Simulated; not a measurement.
# CH₂O₂S: one molecule under many settings

Aim: run CH₂O₂S under a spread of inputs, and see what each costs and gives.

Program: an electronic-structure code, Gaussian basis. Level of theory: the settings change from run to run. These are calculated values, not measurements.

### 1 The molecule

An earlier PBE0-D4 in a triple-zeta def2 set relaxation fixed the geometry.

SMILES `OC(O)=S`, 6 atoms, charge 0, spin multiplicity 1.

Atoms are counted from 1 here; the program's logs count them from 0.

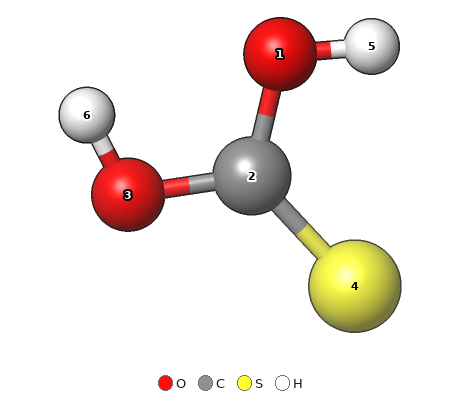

The structure; oxygen red, carbon grey, sulfur yellow, hydrogen white; atoms are numbered from 1 in the order of the file.

### 2 B3LYP/aug-cc-pVDZ

Set apart from the defaults: atoms shaken by 0.08 Å, high accuracy.

Input file in.yaml:

```yaml
crystal:
  periodic: [false, false, false]
  atoms:
    - {symbol: O, position_ang: [0.772379, 0.624250, -0.468872]}
    - {symbol: C, position_ang: [-0.242427, -0.232027, -0.123181]}
    - {symbol: O, position_ang: [-0.111387, -0.463363, 1.196743]}
    - {symbol: S, position_ang: [-1.762432, -0.537357, -0.790510]}
    - {symbol: H, position_ang: [0.576930, 0.770337, -1.348735]}
    - {symbol: H, position_ang: [0.777587, -0.473504, 1.435200]}
basis:
  gaussian: {orbitals: aug-cc-pVDZ}
hamiltonian: {xc: {name: B3LYP}}
accuracy: high
```

Started as:

```
dft run in.yaml --threads 2 --pin off --events-out ev --progress --plain --max-ram 4352MiB
```

Standard output:

```text
Functional definition: B3LYP
  name "B3LYP"
  cite "Stephens, Devlin, Chabalowski & Frisch, J. Phys. Chem. 98, 11623 (1994) doi:10.1021/j100096a001"
  cite "Becke, Phys. Rev. A 38, 3098 (1988) doi:10.1103/PhysRevA.38.3098"
  cite "Lee, Yang & Parr, Phys. Rev. B 37, 785 (1988) doi:10.1103/PhysRevB.37.785"
  cite "Vosko, Wilk & Nusair, Can. J. Phys. 58, 1200 (1980) doi:10.1139/p80-159"
  parameter a0 = 0.2
  parameter ax = 0.72
  parameter ac = 0.81
  exchange = (1 - a0 - ax)*slater_x + ax*b88_x + a0*exact_x
  correlation = (1 - ac)*vwn_rpa_c + ac*lyp_c
2264 factors; integrals over basis functions are off by at most 3.3e-9 eV
mean field evaluation 1: about -15993.6102 eV, gradient 5.9e1 eV
mean field evaluation 2: about -15980.9942 eV, gradient 9.9e1 eV
mean field evaluation 4: about -15999.5010 eV, gradient 6.3e0 eV
mean field evaluation 8: about -15999.7358 eV, gradient 7.6e-1 eV
mean field evaluation 16: about -15999.7371 eV, gradient 3.0e-4 eV
mean field -15999.73711995 eV, -587.9794941467 hartree, gradient 7.8e-8 eV, S^2 0.000000; 0 other end points of the search recorded, 0 dependent functions left out
reference -15999.73715612 eV, -587.9794954762 hartree; 20, 20 occupied and 94, 94 virtual orbitals, 2264 factors
Total energy: -15999.73715612 eV, -587.9794954762 hartree
```

It took 2.9 s on 2 threads of INTEL XEON PLATINUM 8581C at 2.30GHz, shared host; peak memory 0.44 GiB.

### 3 RPBE/cc-pVDZ

Set apart from the defaults: unrestricted orbitals, coordinates scaled by 0.96, D3(BJ) dispersion, high accuracy.

Input file in.yaml:

```yaml
crystal:
  periodic: [false, false, false]
  atoms:
    - {symbol: O, position_ang: [0.750375, 0.458335, -0.480494]}
    - {symbol: C, position_ang: [-0.295738, -0.118988, -0.015601]}
    - {symbol: O, position_ang: [-0.094635, -0.527295, 1.166738]}
    - {symbol: S, position_ang: [-1.636415, -0.297937, -0.794760]}
    - {symbol: H, position_ang: [0.545199, 0.734359, -1.342180]}
    - {symbol: H, position_ang: [0.771727, -0.310106, 1.422041]}
basis:
  gaussian: {orbitals: cc-pVDZ}
magnetization: {spin_polarized: true, initial_magnetization: 0}
hamiltonian: {xc: {name: RPBE}, dispersion: d3bj}
accuracy: high
```

Launched as before.

Standard output:

```text
Functional definition: RPBE
  name "RPBE"
  cite "Hammer, Hansen & Nørskov, Phys. Rev. B 59, 7413 (1999) doi:10.1103/PhysRevB.59.7413"
  cite "Perdew, Burke & Ernzerhof, Phys. Rev. Lett. 77, 3865 (1996) doi:10.1103/PhysRevLett.77.3865"
  parameter kappa = 0.804
  parameter beta = 0.06672455060314922
  exchange = rpbe_x(kappa = kappa, mu = beta*pi^2/3)
  correlation = pbe_c(beta = beta)
1573 factors; integrals over basis functions are off by at most 3.6e-9 eV
mean field evaluation 1: about -15992.6071 eV, gradient 3.7e1 eV
mean field evaluation 2: about -15983.1450 eV, gradient 6.2e1 eV
mean field evaluation 4: about -15997.5056 eV, gradient 3.5e0 eV
mean field evaluation 8: about -15997.5623 eV, gradient 2.7e-1 eV
mean field evaluation 16: about -15997.5626 eV, gradient 6.7e-6 eV
mean field -15997.56255420 eV, -587.8995803295 hartree, gradient 3.7e-8 eV, S^2 0.000000; 0 other end points of the search recorded, 0 dependent functions left out
reference -15997.56255669 eV, -587.8995804210 hartree; 20, 20 occupied and 50, 50 virtual orbitals, 1573 factors
Total energy: -15998.21250006 eV, -587.9234653994 hartree
```

It took 1.9 s on 2 threads of INTEL XEON PLATINUM 8581C at 2.30GHz, shared host.

⟨S²⟩ 0.000.

### 4 SVWN5/ANO-RCC-VTZP

Set apart from the defaults: high accuracy.

Input file in.yaml:

```yaml
crystal:
  periodic: [false, false, false]
  atoms:
    - {symbol: O, position_ang: [0.781640, 0.477432, -0.500515]}
    - {symbol: C, position_ang: [-0.308060, -0.123946, -0.016251]}
    - {symbol: O, position_ang: [-0.098578, -0.549265, 1.215352]}
    - {symbol: S, position_ang: [-1.704599, -0.310351, -0.827875]}
    - {symbol: H, position_ang: [0.567916, 0.764957, -1.398105]}
    - {symbol: H, position_ang: [0.803882, -0.323027, 1.481293]}
basis:
  gaussian: {orbitals: ANO-RCC-VTZP}
hamiltonian: {xc: {name: SVWN5}}
accuracy: high
output: {forces: true}
```

Launched as before.

Standard output:

```text
Functional definition: SVWN5
  name "SVWN5"
  cite "Dirac, Proc. Camb. Phil. Soc. 26, 376 (1930) doi:10.1017/S0305004100016108"
  cite "Slater, Phys. Rev. 81, 385 (1951) doi:10.1103/PhysRev.81.385"
  cite "Vosko, Wilk & Nusair, Can. J. Phys. 58, 1200 (1980) doi:10.1139/p80-159"
  exchange = slater_x
  correlation = vwn5_c
2888 factors; integrals over basis functions are off by at most 3.5e-9 eV
mean field evaluation 1: about -15951.4477 eV, gradient 6.7e1 eV
mean field evaluation 2: about -15921.4346 eV, gradient 1.4e2 eV
mean field evaluation 4: about -15958.7005 eV, gradient 1.3e1 eV
mean field evaluation 8: about -15959.1627 eV, gradient 3.7e-1 eV
mean field evaluation 16: about -15959.1629 eV, gradient 1.2e-5 eV
mean field -15959.16292989 eV, -586.4884201644 hartree, gradient 2.6e-8 eV, S^2 0.000000; 0 other end points of the search recorded, 0 dependent functions left out
the calculation of the forces begins
reference -15959.16293534 eV, -586.4884203644 hartree; 20, 20 occupied and 132, 132 virtual orbitals, 2888 factors
Total energy: -15959.16293534 eV, -586.4884203644 hartree
Relativity: scalar
Atom 0 at     0.781640     0.477432    -0.500515 Å, force     0.167680    -0.189523     0.619114 eV/Å
Atom 1 at    -0.308060    -0.123946    -0.016251 Å, force    -0.034219    -0.017737     0.006215 eV/Å
Atom 2 at    -0.098578    -0.549265     1.215352 Å, force    -0.555425    -0.124321    -0.197686 eV/Å
Atom 3 at    -1.704599    -0.310351    -0.827875 Å, force     0.013105     0.009107    -0.008546 eV/Å
Atom 4 at     0.567916     0.764957    -1.398105 Å, force    -0.167139     0.177563    -0.586876 eV/Å
Atom 5 at     0.803882    -0.323027     1.481293 Å, force     0.575998     0.144910     0.167778 eV/Å
Dipole moment:     0.625780     0.206868     0.061886 e Å
```

It took 74 s on 2 threads of INTEL XEON PLATINUM 8581C at 2.30GHz, shared host; peak memory 0.65 GiB.

Largest force 0.669 eV/Å, dipole 3.18 D.

### 5 wB97/def2-SVP

Set apart from the defaults: charge +1, multiplicity 2, coordinates scaled by 1.25, density fitting with def2-universal-jkfit.

Input file in.yaml:

```yaml
crystal:
  periodic: [false, false, false]
  atoms:
    - {symbol: O, position_ang: [0.977050, 0.596790, -0.625644]}
    - {symbol: C, position_ang: [-0.385075, -0.154932, -0.020314]}
    - {symbol: O, position_ang: [-0.123222, -0.686581, 1.519190]}
    - {symbol: S, position_ang: [-2.130749, -0.387939, -1.034844]}
    - {symbol: H, position_ang: [0.709895, 0.956197, -1.747631]}
    - {symbol: H, position_ang: [1.004853, -0.403783, 1.851616]}
basis:
  gaussian: {orbitals: def2-SVP, fitting: {mean_field: def2-universal-jkfit}}
total_charge: 1
magnetization: {spin_polarized: true, initial_magnetization: 1}
hamiltonian: {xc: {name: wB97}}
output: {forces: true}
```

Launched as before.

Standard output:

```text
Functional definition: wB97
  name "wB97"
  cite "Chai & Head-Gordon, J. Chem. Phys. 128, 084106 (2008) doi:10.1063/1.2834918"
  cite "Becke, J. Chem. Phys. 107, 8554 (1997) doi:10.1063/1.475007"
  parameter omega = 0.4/bohr
  parameter cx1 = 1.13116
  parameter cx2 = -2.74915
  parameter cx3 = 12.0900
  parameter cx4 = -5.71642
  parameter css1 = -2.55352
  parameter css2 = 11.8926
  parameter css3 = -26.9452
  parameter css4 = 17.0927
  parameter cos1 = 3.99051
  parameter cos2 = -17.0066
  parameter cos3 = 1.07292
  parameter cos4 = 8.88211
  # The coefficients of nought are those of the uniform gas.
  exchange = spin_sum(e_x_unif_sr(omega)*poly(b97_u_x, 1, cx1, cx2, cx3, cx4)) + exact_x_lr(omega)
  correlation = spin_sum(e_c_pw_same_spin*poly(b97_u_same, 1, css1, css2, css3, css4))
      + integral(e_c_pw_opposite_spin*poly(b97_u_opposite, 1, cos1, cos2, cos3, cos4))
393 factors; integrals over basis functions are off by at most 3.5e-1 eV
393 factors; integrals over basis functions are off by at most 4.5e-6 eV
mean field evaluation 1: about -15960.5297 eV, gradient 5.7e1 eV
mean field evaluation 2: about -15906.3281 eV, gradient 1.2e2 eV
mean field evaluation 4: about -15974.0963 eV, gradient 4.0e0 eV
mean field evaluation 8: about -15974.1980 eV, gradient 1.4e-1 eV
mean field evaluation 16: about -15974.1997 eV, gradient 1.7e-3 eV
mean field evaluation 32: about -15974.1997 eV, gradient 5.7e-7 eV
mean field -15974.19974021 eV, -587.0410127512 hartree, gradient 5.7e-7 eV, S^2 0.757829; 2 other end points of the search recorded, 0 dependent functions left out
the calculation of the forces begins
reference -15974.19973386 eV, -587.0410125179 hartree; 20, 19 occupied and 50, 51 virtual orbitals, 393 factors
Total energy: -15974.19973386 eV, -587.0410125179 hartree
Atom 0 at     0.977050     0.596790    -0.625644 Å, force    -7.490520    -1.923267    -2.081525 eV/Å
Atom 1 at    -0.385075    -0.154932    -0.020314 Å, force     4.177038     0.556928     2.420044 eV/Å
Atom 2 at    -0.123222    -0.686581     1.519190 Å, force     2.831741     3.544398    -6.103842 eV/Å
Atom 3 at    -2.130749    -0.387939    -1.034844 Å, force     4.212494     0.471814     2.670122 eV/Å
Atom 4 at     0.709895     0.956197    -1.747631 Å, force     1.087219    -1.652984     5.031917 eV/Å
Atom 5 at     1.004853    -0.403783     1.851616 Å, force    -4.817972    -0.996888    -1.936715 eV/Å
Dipole moment:     0.218205     0.205143    -0.303552 e Å
```

It took 5 s on 2 threads of INTEL XEON PLATINUM 8581C at 2.30GHz, shared host.

Largest force 8.009 eV/Å, ⟨S²⟩ 0.758.

### 6 PBEsol/def2-TZVPD

Options: finite nuclei, high accuracy.

Input file in.yaml:

```yaml
crystal:
  periodic: [false, false, false]
  atoms:
    - {symbol: O, position_ang: [0.781640, 0.477432, -0.500515]}
    - {symbol: C, position_ang: [-0.308060, -0.123946, -0.016251]}
    - {symbol: O, position_ang: [-0.098578, -0.549265, 1.215352]}
    - {symbol: S, position_ang: [-1.704599, -0.310351, -0.827875]}
    - {symbol: H, position_ang: [0.567916, 0.764957, -1.398105]}
    - {symbol: H, position_ang: [0.803882, -0.323027, 1.481293]}
basis:
  gaussian: {orbitals: def2-TZVPD, nuclear_model: gaussian}
hamiltonian: {xc: {name: PBEsol}}
accuracy: high
output: {forces: true}
```

Launched as before.

Standard output:

```text
Functional definition: PBEsol
  name "PBEsol"
  cite "Perdew et al., Phys. Rev. Lett. 100, 136406 (2008) doi:10.1103/PhysRevLett.100.136406"
  cite "Perdew, Burke & Ernzerhof, Phys. Rev. Lett. 77, 3865 (1996) doi:10.1103/PhysRevLett.77.3865"
  parent pbesol
  exchange = pbesol_x
  correlation = pbesol_c
2897 factors; integrals over basis functions are off by at most 3.6e-9 eV
mean field evaluation 1: about -15949.5234 eV, gradient 6.5e1 eV
mean field evaluation 2: about -15922.8935 eV, gradient 1.3e2 eV
mean field evaluation 4: about -15956.3282 eV, gradient 1.2e1 eV
mean field evaluation 8: about -15956.7111 eV, gradient 3.8e-1 eV
mean field evaluation 16: about -15956.7113 eV, gradient 1.2e-5 eV
mean field -15956.71128416 eV, -586.3983238455 hartree, gradient 8.0e-8 eV, S^2 0.000000; 0 other end points of the search recorded, 0 dependent functions left out
the calculation of the forces begins
reference -15956.71128926 eV, -586.3983240329 hartree; 20, 20 occupied and 161, 161 virtual orbitals, 2897 factors
Total energy: -15956.71128926 eV, -586.3983240329 hartree
Atom 0 at     0.781640     0.477432    -0.500515 Å, force     0.610863     0.041892     0.454389 eV/Å
Atom 1 at    -0.308060    -0.123946    -0.016251 Å, force    -0.208153    -0.013456    -0.161844 eV/Å
Atom 2 at    -0.098578    -0.549265     1.215352 Å, force    -0.561173    -0.337831     0.319888 eV/Å
Atom 3 at    -1.704599    -0.310351    -0.827875 Å, force    -0.302224    -0.043103    -0.166983 eV/Å
Atom 4 at     0.567916     0.764957    -1.398105 Å, force    -0.174447     0.195653    -0.637760 eV/Å
Atom 5 at     0.803882    -0.323027     1.481293 Å, force     0.635133     0.156844     0.192311 eV/Å
Dipole moment:     0.627946     0.202206     0.075256 e Å
```

It took 7 s on 2 threads of INTEL XEON PLATINUM 8581C at 2.30GHz, shared host; peak memory 0.72 GiB.

Largest force 0.762 eV/Å, dipole 3.19 D.

(Continued in part 2 of 2.)

Hardware used for the timed runs behind this: 2 threads of Intel Xeon Platinum 8581C. The machines were shared with other jobs. The program was a development build.
